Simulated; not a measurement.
# AlBH4 (singlet): from Hartree-Fock to the top rungs at distance B1–Al2 = 4.057 Å, cc-pVDZ

Aim: climb from Hartree-Fock through coupled cluster and multireference methods for AlBH4 (singlet) at one geometry and basis, and see what each rung misses.

Program: an electronic-structure code, Gaussian basis. Level of theory: cc-pVDZ, core rule «outside noble gas», up to 6 orbitals frozen. These are calculated values, not measurements.

Plan: UHF; CCSD(T) on RHF; CCSD(T) on UHF; BCCD(T) on RHF; CISD; CCSDT(Q) on RHF; CCSDT(Q) on UHF; CCSDTQ on RHF; CASSCF and MRCISD+Q, 2 electrons in 2 orbitals; CASSCF and NEVPT2, 2 electrons in 2 orbitals; CASSCF and MRCISD+Q, 10 electrons in 12 orbitals; CASSCF and NEVPT2, 10 electrons in 12 orbitals.

8 further runs of the same task are left out: 8 for a known fault of the program.

## (1) The geometry

The geometry derives from a PBE0/def2-TZVP stationary point (not a proven minimum). One bond is set to the value named and the two fragments are kept rigid.

6 atoms, charge 0, spin multiplicity 1.

Atoms are counted from 1 here; the program's logs count them from 0.

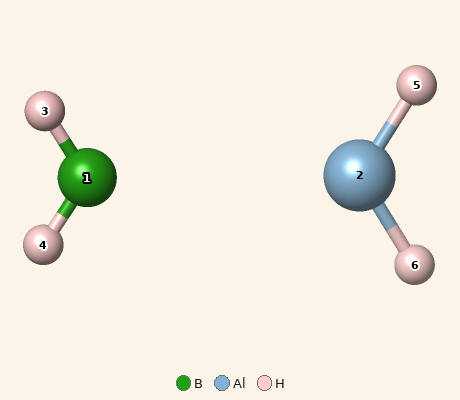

The geometry (boron green, aluminium light blue, hydrogen pink); atoms are numbered from 1 in the order of the file.

In the tables R marks a restricted determinant and U an unrestricted one; 'pair' is the active space of 2 electrons in 2 orbitals; 'valence' is the active space of 10 electrons in 12 orbitals; energies count from the table's Hartree-Fock row.

## (2) UHF

File in.yaml:

```yaml
crystal:
  periodic: [false, false, false]
  atoms:
    - {symbol: B, position_ang: [0.000000, 0.000000, 2.822039]}
    - {symbol: Al, position_ang: [0.000000, 0.000000, -1.234961]}
    - {symbol: H, position_ang: [0.000000, 1.012208, 3.464853]}
    - {symbol: H, position_ang: [0.000000, -1.012208, 3.464853]}
    - {symbol: H, position_ang: [0.000000, 1.356810, -2.069879]}
    - {symbol: H, position_ang: [0.000000, -1.356810, -2.069879]}
basis:
  gaussian: {orbitals: cc-pVDZ}
magnetization: {spin_polarized: true, initial_magnetization: 0}
hamiltonian: {xc: hf}
output: {orbitals: {seedname: orbitals}}
```

Launch:

```
> dft run in.yaml --threads 1 --pin off --events-out ev --progress --plain --max-ram 4096MiB --backend cpu
```

Log:

```text
Functional definition: HF
  name "HF"
  cite "Fock, Z. Phys. 61, 126 (1930) doi:10.1007/BF01340294"
  parent pbe
  exchange = exact_x
  correlation = 0
485 factors; integrals over basis functions are off by at most 1.1e-3 eV
mean field evaluation 1: about -7311.0046 eV, gradient 8.8e0 eV
mean field evaluation 2: about -7311.0275 eV, gradient 8.9e0 eV
mean field evaluation 4: about -7312.2484 eV, gradient 1.4e0 eV
mean field evaluation 8: about -7312.2828 eV, gradient 1.2e-3 eV
mean field evaluation 16: about -7313.8214 eV, gradient 7.6e-4 eV
mean field evaluation 32: about -7308.0721 eV, gradient 9.8e0 eV
mean field evaluation 64: about -7312.2828 eV, gradient 4.5e-4 eV
mean field -7313.82139040 eV, -268.7779786109 hartree, gradient 4.5e-5 eV, S^2 0.922869; 4 other end points of the search recorded, 0 dependent functions left out
reference -7313.82139040 eV, -268.7779786109 hartree; 11, 11 occupied and 41, 41 virtual orbitals, 485 factors
Total energy: -7313.82139040 eV, -268.7779786109 hartree
```

Wall time 0.85 s (1 thread of AMD EPYC 7R13, shared host).

From the report: ⟨S²⟩ of the determinant 0.923 (pure singlet: 0.00). The determinant is far from a pure spin state, so its energy mixes those of several spin states (harmless only where they are near-degenerate, as at dissociation).

The unrestricted solution breaks the spin symmetry, so the restricted determinant is unstable here.

## (3) CCSD(T) on RHF

Edit in.yaml of step 2 so:

```diff
@@ -11,4 +11,3 @@
   gaussian: {orbitals: cc-pVDZ}
-magnetization: {spin_polarized: true, initial_magnetization: 0}
-hamiltonian: {xc: hf}
-output: {orbitals: {seedname: orbitals}}
+magnetization: {spin_polarized: false}
+correlation: {method: ccsd_t, electrons: outside_noble_gas}
```

Same command.

Log:

```text
Functional definition: HF
  name "HF"
  cite "Fock, Z. Phys. 61, 126 (1930) doi:10.1007/BF01340294"
  parent pbe
  exchange = exact_x
  correlation = 0
485 factors; integrals over basis functions are off by at most 1.1e-3 eV
mean field evaluation 1: about -7311.0308 eV, gradient 1.3e1 eV
mean field evaluation 2: about -7311.0310 eV, gradient 1.3e1 eV
mean field evaluation 4: about -7312.2492 eV, gradient 2.0e0 eV
mean field evaluation 8: about -7312.2828 eV, gradient 4.0e-5 eV
mean field evaluation 16: about -7312.2836 eV, gradient 7.4e-2 eV
mean field -7312.28275725 eV, -268.7214348859 hartree, gradient 2.2e-6 eV, S^2 0.000000; 0 other end points of the search recorded, 0 dependent functions left out; unrestricted orbitals would lower it
mean field evaluation 32: about -7312.8521 eV, gradient 3.9e0 eV
unrestricted determinant -7313.82139040 eV, -268.7779786108 hartree, S^2 0.9229
6 core orbitals not correlated: weight in the atoms' cores, before any rotation towards them, 1.000 or more for the frozen orbitals, at most 0.000 for the correlated occupied ones
reference -7312.28275725 eV, -268.7214348859 hartree; 5, 5 occupied and 41, 41 virtual orbitals, 485 factors
second order -4.43930332 eV of doubles, -0.00000000 eV of singles
cycle   1  -5.20301771 eV  change    -1.0e0 eV  update   1.2e-1
cycle   2  -5.88395843 eV  change   -6.8e-1 eV  update   6.9e-2
cycle   3  -5.91624458 eV  change   -3.2e-2 eV  update   2.3e-2
cycle   4  -5.92142442 eV  change   -5.2e-3 eV  update   7.3e-3
cycle   5  -5.92502518 eV  change   -3.6e-3 eV  update   2.3e-3
cycle   6  -5.92354863 eV  change    1.5e-3 eV  update   9.6e-4
cycle   7  -5.92388648 eV  change   -3.4e-4 eV  update   4.0e-4
cycle   8  -5.92448647 eV  change   -6.0e-4 eV  update   1.3e-4
cycle   9  -5.92434716 eV  change    1.4e-4 eV  update   4.8e-5
cycle  10  -5.92431808 eV  change    2.9e-5 eV  update   1.6e-5
cycle  11  -5.92431692 eV  change    1.2e-6 eV  update   6.0e-6
perturbative correction -0.28866767 eV, -0.0106083414 hartree
WARN: these amplitudes may be one of several solutions (largest doubles amplitude 0.42, level shift 1.20 eV)
Total energy: -7318.49574185 eV, -268.9497578584 hartree
```

Wall time 0.82 s (1 thread of AMD EPYC 7R13, shared host).

From the report: correlation -6.2130 eV; T1 0.026; largest double amplitude 0.42. The report flags that the cluster equations may have other roots.

## (4) CCSD(T) on UHF

Edit in.yaml of step 3 so:

```diff
@@ -11,3 +11,3 @@
   gaussian: {orbitals: cc-pVDZ}
-magnetization: {spin_polarized: false}
+magnetization: {spin_polarized: true, initial_magnetization: 0}
 correlation: {method: ccsd_t, electrons: outside_noble_gas}
```

Same command.

Log:

```text
Functional definition: HF
  name "HF"
  cite "Fock, Z. Phys. 61, 126 (1930) doi:10.1007/BF01340294"
  parent pbe
  exchange = exact_x
  correlation = 0
485 factors; integrals over basis functions are off by at most 1.1e-3 eV
mean field evaluation 1: about -7311.0046 eV, gradient 8.8e0 eV
mean field evaluation 2: about -7311.0275 eV, gradient 8.9e0 eV
mean field evaluation 4: about -7312.2484 eV, gradient 1.4e0 eV
mean field evaluation 8: about -7312.2828 eV, gradient 1.2e-3 eV
mean field evaluation 16: about -7313.8214 eV, gradient 7.2e-4 eV
mean field evaluation 32: about -7313.8214 eV, gradient 2.5e-6 eV
mean field evaluation 64: about -7312.4062 eV, gradient 7.5e0 eV
mean field evaluation 96: about -7312.1814 eV, gradient 1.1e0 eV
mean field evaluation 128: about -7313.6085 eV, gradient 2.9e0 eV
mean field evaluation 160: about -7313.8214 eV, gradient 7.0e-4 eV
mean field evaluation 192: about -7312.0264 eV, gradient 8.8e-4 eV
mean field evaluation 224: about -7312.0264 eV, gradient 2.6e-3 eV
mean field evaluation 256: about -7311.6618 eV, gradient 5.6e0 eV
mean field evaluation 288: about -7312.0058 eV, gradient 5.5e-1 eV
mean field evaluation 320: about -7309.7379 eV, gradient 8.3e-4 eV
mean field evaluation 352: about -7312.0258 eV, gradient 1.2e-1 eV
mean field evaluation 384: about -7308.8486 eV, gradient 8.4e0 eV
mean field evaluation 416: about -7312.0104 eV, gradient 6.8e-1 eV
mean field evaluation 448: about -7311.8749 eV, gradient 1.9e-2 eV
mean field evaluation 480: about -7309.7374 eV, gradient 8.6e-2 eV
mean field evaluation 512: about -7308.0044 eV, gradient 3.8e0 eV
mean field -7313.82139040 eV, -268.7779786109 hartree, gradient 2.1e-6 eV, S^2 0.922870; 13 other end points of the search recorded, 0 dependent functions left out
determinant -7313.82139040 eV, -268.7779786109 hartree, with singles and doubles -7318.29230692 eV, -268.9422817625 hartree
determinant -7312.02639001 eV, -268.7120135632 hartree, with singles and doubles -7316.61926662 eV, -268.8807986657 hartree
determinant -7311.87495891 eV, -268.7064485732 hartree, with singles and doubles -7316.51021922 eV, -268.8767912476 hartree
determinant -7310.49113542 eV, -268.6555939980 hartree, with singles and doubles -7317.43650079 eV, -268.9108314675 hartree
determinant -7309.73788893 eV, -268.6279127000 hartree, with singles and doubles -7314.53317245 eV, -268.8041361188 hartree
determinant -7312.28275725 eV, -268.7214348858 hartree, with singles and doubles -7318.20775020 eV, -268.9391743604 hartree
6 core orbitals not correlated: weight in the atoms' cores, before any rotation towards them, 1.000 or more for the frozen orbitals, at most 0.000 for the correlated occupied ones
reference -7313.82139040 eV, -268.7779786109 hartree; 5, 5 occupied and 41, 41 virtual orbitals, 485 factors
second order -3.37301861 eV of doubles, -0.00000000 eV of singles
cycle   1  -4.47162669 eV  change   -7.1e-4 eV  update   6.2e-3
cycle   2  -4.47666799 eV  change   -5.0e-3 eV  update   5.8e-3
cycle   3  -4.48207995 eV  change   -5.4e-3 eV  update   4.7e-3
cycle   4  -4.49064144 eV  change   -8.6e-3 eV  update   3.5e-3
cycle   5  -4.49513368 eV  change   -4.5e-3 eV  update   1.4e-3
cycle   6  -4.49759139 eV  change   -2.5e-3 eV  update   5.1e-4
cycle   7  -4.49820603 eV  change   -6.1e-4 eV  update   1.8e-4
cycle   8  -4.49825484 eV  change   -4.9e-5 eV  update   8.8e-5
cycle   9  -4.49810259 eV  change    1.5e-4 eV  update   3.8e-5
cycle  10  -4.49808453 eV  change    1.8e-5 eV  update   1.4e-5
cycle  11  -4.49808630 eV  change   -1.8e-6 eV  update   7.2e-6
perturbative correction -0.09226859 eV, -0.0033908082 hartree
Total energy: -7318.41174529 eV, -268.9466710416 hartree
```

It took 6 s on 1 thread of AMD EPYC 7R13, shared host.

From the report: ⟨S²⟩ of the determinant 0.923 (pure singlet: 0.00); correlation -4.5904 eV; T1 0.030; largest double amplitude 0.17. The determinant is far from a pure spin state, so its energy mixes those of several spin states (harmless only where they are near-degenerate, as at dissociation).

## (5) BCCD(T) on RHF

Edit in.yaml of step 4 so:

```diff
@@ -11,3 +11,3 @@
   gaussian: {orbitals: cc-pVDZ}
-magnetization: {spin_polarized: true, initial_magnetization: 0}
-correlation: {method: ccsd_t, electrons: outside_noble_gas}
+magnetization: {spin_polarized: false}
+correlation: {method: bccd_t, electrons: outside_noble_gas}
```

Same command.

Log:

```text
Functional definition: HF
  name "HF"
  cite "Fock, Z. Phys. 61, 126 (1930) doi:10.1007/BF01340294"
  parent pbe
  exchange = exact_x
  correlation = 0
485 factors; integrals over basis functions are off by at most 1.1e-3 eV
mean field evaluation 1: about -7311.0308 eV, gradient 1.3e1 eV
mean field evaluation 2: about -7311.0310 eV, gradient 1.3e1 eV
mean field evaluation 4: about -7312.2492 eV, gradient 2.0e0 eV
mean field evaluation 8: about -7312.2828 eV, gradient 4.0e-5 eV
mean field evaluation 16: about -7312.2836 eV, gradient 7.4e-2 eV
mean field -7312.28275725 eV, -268.7214348859 hartree, gradient 2.2e-6 eV, S^2 0.000000; 0 other end points of the search recorded, 0 dependent functions left out; unrestricted orbitals would lower it
mean field evaluation 32: about -7312.8521 eV, gradient 3.9e0 eV
unrestricted determinant -7313.82139040 eV, -268.7779786108 hartree, S^2 0.9229
6 core orbitals not correlated: weight in the atoms' cores, before any rotation towards them, 1.000 or more for the frozen orbitals, at most 0.000 for the correlated occupied ones
reference -7312.28275725 eV, -268.7214348859 hartree; 5, 5 occupied and 41, 41 virtual orbitals, 485 factors
second order -4.43930332 eV of doubles, -0.00000000 eV of singles
cycle   1  -5.23017841 eV  change    -1.0e0 eV  update   1.2e-1
cycle   2  -5.86735298 eV  change   -6.4e-1 eV  update   6.8e-2
cycle   3  -5.92088424 eV  change   -5.4e-2 eV  update   2.6e-2
cycle   4  -5.91086671 eV  change    1.0e-2 eV  update   1.3e-2
cycle   5  -5.92006328 eV  change   -9.2e-3 eV  update   3.1e-3
cycle   6  -5.91768751 eV  change    2.4e-3 eV  update   1.1e-3
cycle   7  -5.91732699 eV  change    3.6e-4 eV  update   4.4e-4
cycle   8  -5.91786919 eV  change   -5.4e-4 eV  update   1.4e-4
cycle   9  -5.91783206 eV  change    3.7e-5 eV  update   5.5e-5
cycle  10  -5.91775062 eV  change    8.1e-5 eV  update   2.2e-5
cycle  11  -5.91775188 eV  change   -1.3e-6 eV  update   8.1e-6
perturbative correction -0.29386766 eV, -0.0107994373 hartree
WARN: these amplitudes may be one of several solutions (largest doubles amplitude 0.42, level shift 1.20 eV)
Total energy: -7318.49437679 eV, -268.9497076934 hartree
```

It took 0.97 s on 1 thread of AMD EPYC 7R13, shared host.

From the report: correlation -6.2116 eV; largest double amplitude 0.42. The report flags that the cluster equations may have other roots.

## (6) CISD

Edit in.yaml of step 5 so:

```diff
@@ -11,3 +11,2 @@
   gaussian: {orbitals: cc-pVDZ}
-magnetization: {spin_polarized: false}
-correlation: {method: bccd_t, electrons: outside_noble_gas}
+correlation: {active_space: {ras: {orbitals: [5, 0, 41], electrons: 10, max_holes: 2, max_particles: 2}, fixed_orbitals: true}}
```

The command is unchanged.

Log:

```text
Functional definition: HF
  name "HF"
  cite "Fock, Z. Phys. 61, 126 (1930) doi:10.1007/BF01340294"
  parent pbe
  exchange = exact_x
  correlation = 0
485 factors; integrals over basis functions are off by at most 1.1e-3 eV
mean field evaluation 1: about -7311.0308 eV, gradient 1.3e1 eV
mean field evaluation 2: about -7311.0310 eV, gradient 1.3e1 eV
mean field evaluation 4: about -7312.2492 eV, gradient 2.0e0 eV
mean field evaluation 8: about -7312.2828 eV, gradient 4.0e-5 eV
mean field -7312.28275725 eV, -268.7214348859 hartree, gradient 2.2e-6 eV, S^2 0.000000; 0 other end points of the search recorded, 0 dependent functions left out
reference -7312.28275725 eV, -268.7214348859 hartree; 11, 11 occupied and 41, 41 virtual orbitals, 485 factors
state -7317.49946961 eV, -268.9131455290 hartree
Total energy: -7317.49946961 eV, -268.9131455290 hartree
```

Wall time 0.94 s (1 thread of AMD EPYC 7R13, shared host).

From the report: 17,204 determinants.

## (7) CCSDT(Q) on RHF

Edit in.yaml of step 6 so:

```diff
@@ -11,2 +11,3 @@
   gaussian: {orbitals: cc-pVDZ}
-correlation: {active_space: {ras: {orbitals: [5, 0, 41], electrons: 10, max_holes: 2, max_particles: 2}, fixed_orbitals: true}}
+magnetization: {spin_polarized: false}
+correlation: {method: ccsdt_q, electrons: outside_noble_gas}
```

Launched as before.

Log:

```text
Functional definition: HF
  name "HF"
  cite "Fock, Z. Phys. 61, 126 (1930) doi:10.1007/BF01340294"
  parent pbe
  exchange = exact_x
  correlation = 0
961 factors; integrals over basis functions are off by at most 1.6e-7 eV
mean field evaluation 1: about -7311.0306 eV, gradient 1.3e1 eV
mean field evaluation 2: about -7311.0310 eV, gradient 1.3e1 eV
mean field evaluation 4: about -7312.2492 eV, gradient 2.0e0 eV
mean field evaluation 8: about -7312.2828 eV, gradient 4.0e-5 eV
mean field evaluation 16: about -7312.2837 eV, gradient 7.4e-2 eV
mean field -7312.28277227 eV, -268.7214354375 hartree, gradient 2.4e-6 eV, S^2 0.000000; 0 other end points of the search recorded, 0 dependent functions left out; unrestricted orbitals would lower it
mean field evaluation 32: about -7312.8237 eV, gradient 4.9e0 eV
unrestricted determinant -7313.82142563 eV, -268.7779799055 hartree, S^2 0.9229
6 core orbitals not correlated: weight in the atoms' cores, before any rotation towards them, 1.000 or more for the frozen orbitals, at most 0.000 for the correlated occupied ones
reference -7312.28277227 eV, -268.7214354375 hartree; 5, 5 occupied and 41, 41 virtual orbitals, 961 factors
second order -4.43937743 eV of doubles, -0.00000000 eV of singles
cycle   1  -5.20302977 eV  change    -1.0e0 eV  update   1.2e-1
cycle   2  -6.07385699 eV  change   -8.7e-1 eV  update   8.2e-2
cycle   3  -6.22586371 eV  change   -1.5e-1 eV  update   3.7e-2
cycle   4  -6.24721124 eV  change   -2.1e-2 eV  update   1.8e-2
cycle   5  -6.26791616 eV  change   -2.1e-2 eV  update   5.5e-3
cycle   6  -6.26377990 eV  change    4.1e-3 eV  update   2.5e-3
cycle   7  -6.26403760 eV  change   -2.6e-4 eV  update   1.1e-3
cycle   8  -6.26515918 eV  change   -1.1e-3 eV  update   6.1e-4
cycle   9  -6.26507985 eV  change    7.9e-5 eV  update   2.4e-4
cycle  10  -6.26480318 eV  change    2.8e-4 eV  update   1.0e-4
cycle  11  -6.26488888 eV  change   -8.6e-5 eV  update   5.2e-5
cycle  12  -6.26490377 eV  change   -1.5e-5 eV  update   2.3e-5
cycle  13  -6.26493729 eV  change   -3.4e-5 eV  update   1.2e-5
cycle  14  -6.26494429 eV  change   -7.0e-6 eV  update   4.7e-6
cycle  15  -6.26493977 eV  change    4.5e-6 eV  update   1.8e-6
cycle  16  -6.26493801 eV  change    1.8e-6 eV  update   8.9e-7
cycle  17  -6.26493887 eV  change   -8.6e-7 eV  update   5.2e-7
cycle  18  -6.26493879 eV  change    7.2e-8 eV  update   3.6e-7
perturbative correction -0.02157982 eV, -0.0007930437 hartree
WARN: these amplitudes may be one of several solutions (largest doubles amplitude 0.50, level shift 1.20 eV)
Total energy: -7318.56929088 eV, -268.9524607354 hartree
```

Run time: 10 s. Hardware: 1 thread of AMD EPYC 7R13, shared host; peak memory 0.32 GiB.

From the report: correlation -6.2865 eV; T1 0.030; largest double amplitude 0.50. The report flags that the cluster equations may have other roots.

(Part 1 of 2 ends here.)
